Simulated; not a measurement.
# AlN: band edges and thermopower

AlN in the cubic space group F4̄3m, with a = 4.368 Å. Bands from the unnamed code (PBE and spin–orbit coupling, 22 × 22 × 22 k-points) were interpolated to a fine mesh. Transport follows from them with one relaxation time τ for all states and with bands that stay as they are when carriers are added.

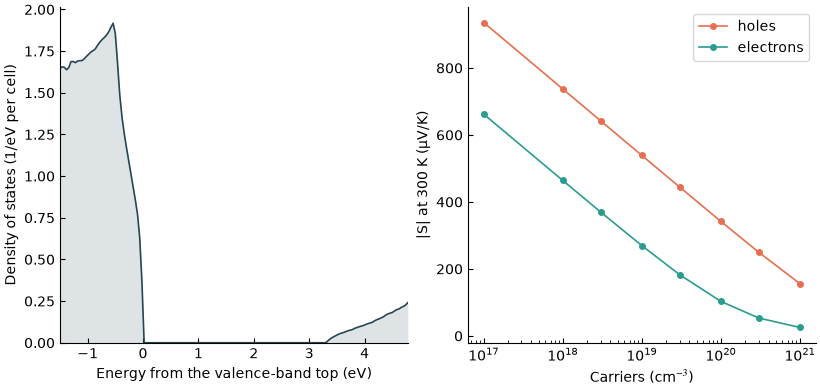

The computed gap is 3.32 eV; gaps from PBE are as a rule too small. Within 0.3 eV of the edges of the gap the cell has 0.25 states below and 0.012 above, both spins counted. Where an edge holds more states, the same number of carriers leaves the Fermi level further out of the band, so |S| is larger for holes: 342 against 103 µV/K for electrons at 10²⁰ cm⁻³. This is not the usual form of AlN, which has the space group P6₃mc.

Measured cost of this study's runs, whether or not they are used above (unnamed code, PBE, spin-orbit, AlN, 2 atoms, k-mesh 10×10×10, cutoff 420 eV), all on 4 threads of Arm Neoverse V1, shared host:

| run | dense mesh | wall time |
| --- | --- | --- |
| SCF | – | 1.6 s |
| SCF, dense-mesh levels and bands, from a saved state | 22×22×22 | 8.2 s |
| SCF and states at listed k-points, from a saved state | – | 4.4 s |
